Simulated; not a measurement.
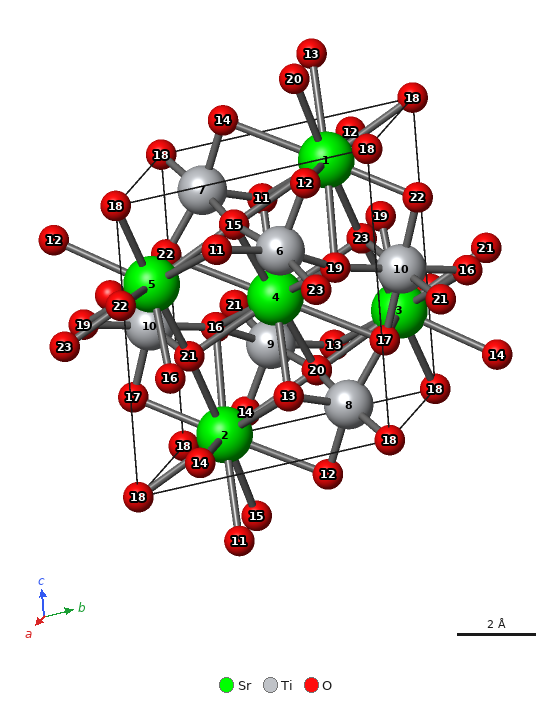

*The input geometry (ball-and-stick view of the cell of the calculation, seen slightly off an axis; bonded neighbours outside the cell are drawn too; atoms are numbered from 1 in the order of the input). An atom can appear more than once, as a periodic image.*

## Run report: Sr₅Ti₅O₁₃, single-point calculation (part 1 of 2)

The run: single-point calculation of Sr₅Ti₅O₁₃ (23 atoms in the cell). Method and program: DFT r2SCAN, scalar-relativistic, plane waves, PAW, spin-polarised.

The structure derives from a Materials Project entry. Figures and captions count atoms from 1; the log counts them from 0 in places.

**Log**
```
Engine: dft, x86_64-unknown-linux-gnu
Pseudopotentials: kind: paw
Pseudopotential: Sr, paw, valence charge 10, recommended cutoff 500 eV (meta_gga), Sr.paw
Pseudopotential: Ti, paw, valence charge 12, recommended cutoff 500 eV (meta_gga), Ti.paw
Pseudopotential: O, paw, valence charge 6, recommended cutoff 500 eV (meta_gga), O.paw
Functional definition: r2SCAN
  parameter k0 = 0.174
  parameter k1 = 0.065
  parameter a1 = 4.9479
  exchange = r2scan_x(k0 = k0, k1 = k1, a1 = a1)
  correlation = r2scan_c
Crystal: 23 atoms, lattice volume = 309.153 Å³
Basis set: ecut = 500 eV, 7835 PW (Γ), exchange–correlation on 180×200×288 points (64 copies of the dense FFT grid, shifted against one another)
Bands: 120, of which v1, the nominal top of the filled ones, is band 94 counted from 1 (93 counted from 0)
Symmetry: 2 space group operations
Space group: P-1 (ITA 2), of the structure as read, at distance tolerance 6.8e-5 Å
Magnetic group: BNS 2.4 (UNI 4), of the structure as read, at distance tolerance 6.8e-5 Å
k-points: 20 of 32
Non-local potential: Sr, projectors of the file, l = 0: 3, l = 1: 2, l = 2: 2
Non-local potential: Ti, projectors of the file, l = 0: 3, l = 1: 2, l = 2: 3, l = 3: 1
Non-local potential: O, projectors of the file, l = 0: 2, l = 1: 2, l = 2: 1
PAW form: soft (Blöchl's): semilocal exchange-correlation on the pseudo side does not see the compensation charge
PAW frozen core: Sr, regenerated for the run's functional (the file was generated under x = pbe(κ = 0.804, μ = 0.2195149727645171), c = pbe(β = 0.06672455060314922))
PAW frozen core: Ti, regenerated for the run's functional (the file was generated under x = pbe(κ = 0.804, μ = 0.2195149727645171), c = pbe(β = 0.06672455060314922))
PAW frozen core: O, regenerated for the run's functional (the file was generated under x = pbe(κ = 0.804, μ = 0.2195149727645171), c = pbe(β = 0.06672455060314922))
PAW one-centre angular grid: Sr, 302 points (default); XC on 160 Gauss nodes
PAW one-centre angular grid: Ti, 590 points (default); XC on 160 Gauss nodes
PAW one-centre angular grid: O, 302 points (default); XC on 160 Gauss nodes
Initial density: superposition of atomic densities (chi_scale 0.1, normalization cell, long waves kept (reshape's long-wave potential 0.04 eV rms))
Starting moments: Σ|m| = 5 μB on 5 of 23 sites
Initial wavefunctions: pseudopotential atomic-orbital guess
Functional: x = r2scan, c = r2scan; τ floored in thin density (d = 2e-4 eV/Å³)
SCF iter   1: F=-37726.329649 eV  HF=-37727.064098 eV  |F-HF|=7.34e-1  |Δ(HF+E_count)|=         —  Δρ=3.50e-2 (↑3.50e-2 ↓2.99e-2)  dr2=7.05e0  dr2_τ=2.73e-1  dr2_m=1.20e0  M=2.760 μB ∫|m|=3.336 μB  β_m=0.30  ethr=3.10e-3  ⟨swp⟩=8.8  Hψ=24238  notcnv=0  defer=1
preconditioner: auto → Kerker (q_TF=auto, 2.511 Å⁻¹)  [metal: Δε(μ)=0.018 eV  Ē_g=13.440 eV  σ=0.100 eV  W_gap=0.10  n_scr=84 (ndim 8)  ℏωp=24.8 eV  f_vac=0.000  D(μ)=11.18/eV (n_scr^D=84)]
spin=Collinear: Kerker preconditioning applied to the charge; magnetization (m = ρ↑ − ρ↓) channel mixes plain (no charge-response kernel on spin).
SCF iter   2: F=-37728.232456 eV  HF=-37728.682056 eV  |F-HF|=4.50e-1  |Δ(HF+E_count)|=    1.62e0  Δρ=2.35e-2 (↑2.35e-2 ↓2.15e-2)  dr2=3.64e0  dr2_τ=4.78e-2  dr2_m=5.33e-1  M=3.181 μB ∫|m|=3.604 μB  β_m=0.30  ethr=3.10e-3  ⟨swp⟩=2.1  Hψ=6013  notcnv=0  defer=702  κ⁻¹=1.0e0(r=1)
SCF iter   3: F=-37728.965919 eV  HF=-37729.049036 eV  |F-HF|=8.31e-2  |Δ(HF+E_count)|=   3.67e-1  Δρ=1.38e-2 (↑1.21e-2 ↓1.38e-2)  dr2=1.26e0  dr2_τ=2.08e-2  dr2_m=2.11e-1  M=3.670 μB ∫|m|=3.990 μB  β_m=0.30  ethr=1.94e-3  ⟨swp⟩=3.2  Hψ=6003  notcnv=0  defer=702  κ⁻¹=9.7e-2(r=2)
SCF iter   4: F=-37729.235911 eV  HF=-37729.168494 eV  |F-HF|=6.74e-2  |Δ(HF+E_count)|=   1.19e-1  Δρ=8.31e-3 (↑7.26e-3 ↓8.31e-3)  dr2=3.57e-1  dr2_τ=9.52e-3  dr2_m=1.13e-1  M=3.815 μB ∫|m|=4.084 μB  β_m=0.30  ethr=6.70e-4  ⟨swp⟩=2.8  Hψ=6873  notcnv=0  defer=702  κ⁻¹=6.6e-2(r=3)
SCF iter   5: F=-37729.384971 eV  HF=-37729.239803 eV  |F-HF|=1.45e-1  |Δ(HF+E_count)|=   7.13e-2  Δρ=6.14e-3 (↑4.65e-3 ↓6.14e-3)  dr2=1.02e-1  dr2_τ=4.67e-3  dr2_m=5.80e-2  M=3.936 μB ∫|m|=4.181 μB  β_m=1.00  ethr=1.90e-4  ⟨swp⟩=2.2  Hψ=7885  notcnv=0  defer=690  κ⁻¹=1.3e-2(r=4)
SCF iter   6: F=-37729.443323 eV  HF=-37729.432712 eV  |F-HF|=1.06e-2  |Δ(HF+E_count)|=   1.93e-1  Δρ=1.94e-3 (↑1.94e-3 ↓1.77e-3)  dr2=2.71e-2  dr2_τ=8.00e-4  dr2_m=2.46e-3  M=3.997 μB ∫|m|=4.250 μB  β_m=0.30  ethr=5.44e-5  ⟨swp⟩=3.0  Hψ=8223  notcnv=0  defer=690  κ⁻¹=8.5e-4(r=5)
SCF iter   7: F=-37729.448060 eV  HF=-37729.447194 eV  |F-HF|=8.66e-4  |Δ(HF+E_count)|=   1.45e-2  Δρ=1.24e-3 (↑1.24e-3 ↓9.84e-4)  dr2=1.03e-2  dr2_τ=1.63e-4  dr2_m=2.00e-3  M=3.996 μB ∫|m|=4.239 μB  β_m=1.20  ethr=1.44e-5  ⟨swp⟩=2.1  Hψ=6528  notcnv=0  defer=687
Mixer restart at iter 7: flushing history
spin-set hold released at iteration 7 (site moments contracting): the magnetisation degrees of freedom join the quasi-Newton model from the next iteration; the mixer history was flushed
SCF iter   8: F=-37729.451660 eV  HF=-37729.451925 eV  |F-HF|=2.65e-4  |Δ(HF+E_count)|=   4.73e-3  Δρ=6.05e-4 (↑6.05e-4 ↓5.46e-4)  dr2=6.58e-3  dr2_τ=6.77e-5  dr2_m=2.20e-4  M=3.996 μB ∫|m|=4.232 μB  β_m=1.20  ethr=5.48e-6  ⟨swp⟩=2.5  Hψ=7754  notcnv=0  defer=687  κ⁻¹=1.0e0(r=1)
SCF iter   9: F=-37729.452082 eV  HF=-37729.453362 eV  |F-HF|=1.28e-3  |Δ(HF+E_count)|=   1.44e-3  Δρ=4.68e-4 (↑4.68e-4 ↓4.04e-4)  dr2=5.68e-3  dr2_τ=2.99e-5  dr2_m=3.57e-5  M=3.995 μB ∫|m|=4.223 μB  β_m=1.20  ethr=3.50e-6  ⟨swp⟩=1.3  Hψ=4281  notcnv=0  defer=687  κ⁻¹=6.1e-2(r=2)
SCF iter  10: F=-37729.453505 eV  HF=-37729.455025 eV  |F-HF|=1.52e-3  |Δ(HF+E_count)|=   1.66e-3  Δρ=3.48e-4 (↑3.48e-4 ↓2.94e-4)  dr2=3.41e-3  dr2_τ=1.66e-5  dr2_m=2.29e-5  M=3.994 μB ∫|m|=4.212 μB  β_m=1.20  ethr=3.02e-6  ⟨swp⟩=1.6  Hψ=4317  notcnv=0  defer=687  κ⁻¹=5.4e-2(r=3)
SCF iter  11: F=-37729.454705 eV  HF=-37729.455393 eV  |F-HF|=6.88e-4  |Δ(HF+E_count)|=   3.68e-4  Δρ=2.37e-4 (↑2.37e-4 ↓1.72e-4)  dr2=1.12e-3  dr2_τ=5.99e-6  dr2_m=1.48e-5  M=3.991 μB ∫|m|=4.189 μB  β_m=1.20  ethr=1.81e-6  ⟨swp⟩=2.0  Hψ=7022  notcnv=0  defer=687  κ⁻¹=1.6e-2(r=4)
SCF iter  12: F=-37729.454963 eV  HF=-37729.454980 eV  |F-HF|=1.68e-5  |Δ(HF+E_count)|=   4.13e-4  Δρ=1.57e-4 (↑1.57e-4 ↓1.31e-4)  dr2=5.57e-4  dr2_τ=3.76e-6  dr2_m=8.96e-6  M=3.990 μB ∫|m|=4.184 μB  β_m=1.20  ethr=5.95e-7  ⟨swp⟩=2.0  Hψ=7147  notcnv=0  defer=687  κ⁻¹=4.1e-3(r=5)
SCF iter  13: F=-37729.455230 eV  HF=-37729.455104 eV  |F-HF|=1.26e-4  |Δ(HF+E_count)|=   1.24e-4  Δρ=1.05e-4 (↑1.05e-4 ↓9.93e-5)  dr2=1.72e-4  dr2_τ=1.55e-6  dr2_m=2.98e-6  M=3.991 μB ∫|m|=4.187 μB  β_m=1.20  ethr=2.97e-7  ⟨swp⟩=2.4  Hψ=6347  notcnv=0  defer=687  κ⁻¹=2.5e-3(r=6)
SCF iter  14: F=-37729.455307 eV  HF=-37729.455292 eV  |F-HF|=1.52e-5  |Δ(HF+E_count)|=   1.88e-4  Δρ=7.33e-5 (↑6.87e-5 ↓7.33e-5)  dr2=6.11e-5  dr2_τ=6.75e-7  dr2_m=3.84e-7  M=3.992 μB ∫|m|=4.192 μB  β_m=1.20  ethr=9.14e-8  ⟨swp⟩=2.0  Hψ=7990  notcnv=0  defer=687  κ⁻¹=1.3e-3(r=7)
SCF iter  15: F=-37729.454733 eV  HF=-37729.454736 eV  |F-HF|=2.58e-6  |Δ(HF+E_count)|=   5.56e-4  Δρ=3.42e-5 (↑3.42e-5 ↓3.09e-5)  dr2=1.64e-5  dr2_τ=1.74e-7  dr2_m=3.26e-7  M=3.992 μB ∫|m|=4.197 μB  β_m=1.20  ethr=3.25e-8  ⟨swp⟩=2.0  Hψ=8478  notcnv=0  defer=690  κ⁻¹=3.4e-4(r=8)
SCF iter  16: F=-37729.454738 eV  HF=-37729.454727 eV  |F-HF|=1.07e-5  |Δ(HF+E_count)|=   8.82e-6  Δρ=2.17e-5 (↑2.17e-5 ↓1.88e-5)  dr2=5.37e-6  dr2_τ=7.29e-8  dr2_m=1.89e-7  M=3.992 μB ∫|m|=4.198 μB  β_m=1.20  ethr=8.73e-9  ⟨swp⟩=2.5  Hψ=8566  notcnv=0  defer=690  κ⁻¹=5.3e-4(r=8)
SCF iter  17: F=-37729.454740 eV  HF=-37729.454734 eV  |F-HF|=6.06e-6  |Δ(HF+E_count)|=   6.45e-6  Δρ=1.61e-5 (↑1.61e-5 ↓1.41e-5)  dr2=2.87e-6  dr2_τ=3.65e-8  dr2_m=8.13e-8  M=3.992 μB ∫|m|=4.198 μB  β_m=1.20  ethr=2.86e-9  ⟨swp⟩=2.0  Hψ=7176  notcnv=0  defer=690  κ⁻¹=2.3e-4(r=8)
SCF iter  18: F=-37729.454741 eV  HF=-37729.454741 eV  |F-HF|=2.05e-7  |Δ(HF+E_count)|=   7.52e-6  Δρ=8.80e-6 (↑8.80e-6 ↓6.80e-6)  dr2=7.20e-7  dr2_τ=8.01e-9  dr2_m=1.52e-8  M=3.992 μB ∫|m|=4.196 μB  β_m=1.20  ethr=1.53e-9  ⟨swp⟩=2.0  Hψ=7872  notcnv=0  defer=690  κ⁻¹=9.3e-5(r=8)
SCF iter  19: F=-37729.454742 eV  HF=-37729.454741 eV  |F-HF|=1.80e-7  |Δ(HF+E_count)|=   2.78e-7  Δρ=5.44e-6 (↑5.44e-6 ↓5.09e-6)  dr2=2.70e-7  dr2_τ=3.87e-9  dr2_m=6.70e-9  M=3.992 μB ∫|m|=4.196 μB  β_m=1.20  ethr=3.83e-10  ⟨swp⟩=2.0  Hψ=7858  notcnv=0  defer=690  κ⁻¹=1.5e-4(r=8)
SCF iter  20: F=-37729.454742 eV  HF=-37729.454742 eV  |F-HF|=1.13e-7  |Δ(HF+E_count)|=   1.17e-7  Δρ=3.41e-6 (↑3.41e-6 ↓3.27e-6)  dr2=1.48e-7  dr2_τ=1.62e-9  dr2_m=1.17e-9  M=3.992 μB ∫|m|=4.196 μB  β_m=1.20  ethr=1.44e-10  ⟨swp⟩=2.0  Hψ=7827  notcnv=0  defer=690  κ⁻¹=8.4e-5(r=8)
SCF iter  21: F=-37729.454742 eV  HF=-37729.454742 eV  |F-HF|=7.29e-8  |Δ(HF+E_count)|=   9.30e-8  Δρ=2.22e-6 (↑2.22e-6 ↓1.88e-6)  dr2=5.79e-8  dr2_τ=7.69e-10  dr2_m=1.84e-9  M=3.992 μB ∫|m|=4.196 μB  β_m=1.20  ethr=5.32e-11  ⟨swp⟩=15.5  Hψ=25483  notcnv=0  κ⁻¹=2.8e-4(r=8)
SCF iter  22: F=-37729.454742 eV  HF=-37729.454742 eV  |F-HF|=9.47e-9  |Δ(HF+E_count)|=   8.17e-8  Δρ=1.18e-6 (↑1.18e-6 ↓1.05e-6)  dr2=2.55e-8  dr2_τ=2.25e-10  dr2_m=4.76e-10  M=3.992 μB ∫|m|=4.196 μB  ethr=3.08e-11  ⟨swp⟩=4.3  Hψ=14064  notcnv=0
SCF 1 converged in 22 iterations: F = -37729.454742 eV  dr2 = 2.55e-8
  greatest PAW one-centre occupation: 1.001 electrons in one spin orbital (limit 2), on the Ti atom at site 8 (counted from 0), in its partial waves of l = 1
```

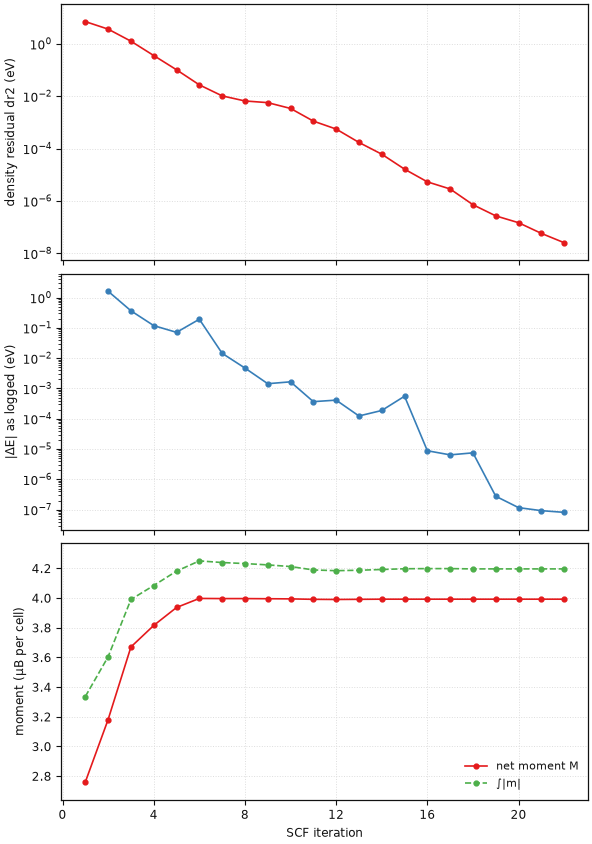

*Convergence of the self-consistent field: density residual dr2, size of the energy change and magnetic moment against the SCF iteration.*

The residual falls at every step. The net moment goes from 2.8 to 4.0 μB per cell.

```
this state was not tested for a lower state beside it, because the mixer in use, unlike msr1, does not test its closes by its own steps (another_mixer; see scf.mixing.algorithm and scf.lower_state_search)
SCF converged after 22 iterations
Magnetization: 3.9920 μB (95.9960 up, 92.0040 down)
Absolute magnetization: 4.2019 μB (∫|ρ↑−ρ↓|, with the PAW one-centre terms)
Spin contamination: 0.0208 ħ² per cell (⟨S²⟩ above its minimum at these occupations)
Per-site moments (μB) at R_I (Å): [(0.012622544623721385, 1.057961339083266), (0.012622544623721463, 1.0579613390832663), (0.020253848686628974, 1.095462236884527), (0.021477063492040722, 1.0783710394216508), (0.020253848686628953, 1.095462236884527), (0.37571552608217784, 0.7901506271691501), (0.36922942102178824, 0.7827855504505513), (0.3692294210217881, 0.7827855504505509), (0.37571552608217795, 0.7901506271691502), (0.36233751428851807, 0.8205829313775047), (0.005656565429489556, 0.7827855504505513), (0.001700214054858927, 0.7901506271691501), (0.005656565429489507, 0.7827855504505509), (0.0017002140548589733, 0.7901506271691502), (0.003150341233878313, 0.8198367625113643), (-0.0004283394200927741, 0.7996035270808554), (0.004153497264751941, 0.7996641154456015), (-0.00763948827136029, 0.8178375263974501), (-0.0004283394200929502, 0.7996035270808549), (0.003150341233878152, 0.8198367625113642), (-0.01017976978817876, 0.8109379083637026), (0.004153497264751824, 0.7996641154456018), (-0.010179769788178852, 0.8109379083637023)]
Free energy (F): -37729.454742 eV
Harris-Foulkes:  -37729.454742 eV  (|F-HF|=9.47e-9)
Internal energy: -37729.417935 eV  (E = F + TS)
E sigma→0 (E₀):  -37729.436338 eV
Entropy (-TS):   -0.036807 eV (-1.600 meV/atom)
Fermi energy:    11.817223 eV
--- Per-component energies (eV) ---
  E_band       = -1364.646511
  E_kinetic    = 4891.126594
  E_local      = -12230.413002  (includes V_loc(G=0)·N_el)
  E_nonlocal   = 1640.968996
  E_hartree    = 4336.492253
  E_xc         = -2252.437203
  E_vxc        = -2948.988207  (∫ρ·V_xc dr)
  E_paw        = -20931.979263  (= ΣΔE_a)
  E_vpaw       = -1572.866578  (= ΣTr[D̂ρ^β])
  E_aug_tail   = 0.014004  (compensation charges beyond the density's cutoff)
  E_vtau       = 182.530925  (kinetic-family band-sum trace: ∫τ·v_τ [+ j·A + Jᵃ·Aᵃ] dr)
  E_ewald      = -13180.777612
  E_core_change = -2.412700  (= ΣΔE_core)
  E_smearing   = -0.036807  (= −TS)
  E_closure    = 0.000000  (closes the sum)
  Σ components = -37729.454742   (vs F -37729.454742, Δ=0.00e0)
--- Forces (eV/Å), atoms counted from 1 ---
  atom   1  Sr    -0.02610883    -0.10078275     0.04301823
  atom   2  Sr     0.02610883     0.10078275    -0.04301823
  atom   3  Sr    -0.06200491     0.05073964    -0.05592500
  atom   4  Sr     0.00000000     0.00000000     0.00000000
  atom   5  Sr     0.06200491    -0.05073964     0.05592500
  atom   6  Ti     0.01247570     0.03841994     0.01756406
  atom   7  Ti    -0.03236916     0.02961406    -0.06131428
  atom   8  Ti     0.03236916    -0.02961406     0.06131428
  atom   9  Ti    -0.01247570    -0.03841994    -0.01756406
  atom  10  Ti     0.00000000     0.00000000     0.00000000
  atom  11  O      0.04819910    -0.01578757     0.07209712
  atom  12  O      0.03493386    -0.06135925    -0.03286094
  atom  13  O     -0.04819910     0.01578757    -0.07209712
  atom  14  O     -0.03493386     0.06135925     0.03286094
  atom  15  O     -0.00814874     0.04040452     0.02601095
  atom  16  O     -0.00114420    -0.00857592    -0.01201775
  atom  17  O     -0.01853438    -0.03664384     0.04857964
  atom  18  O      0.00000000     0.00000000     0.00000000
  atom  19  O      0.00114420     0.00857592     0.01201775
  atom  20  O      0.00814874    -0.04040452    -0.02601095
  atom  21  O      0.03753680    -0.02364446    -0.04750216
  atom  22  O      0.01853438     0.03664384    -0.04857964
  atom  23  O     -0.03753680     0.02364446     0.04750216
  max |Σ_I F_I| component: 6.94e-18 eV/Å
```

The r2SCAN single point behind this (23 atoms in its input) took 3.6 min of wall time on 4 threads of Intel Xeon at 2.5 GHz (Skylake/Cascade Lake), with a peak memory of 2.7 GiB. Launch command: `dft run input.yaml --threads 4 --pin off --max-ram 10240MiB --backend cpu --events-out ev --progress --plain --runs-dir out`. The host was shared, so the time is rough. The program was a development build.
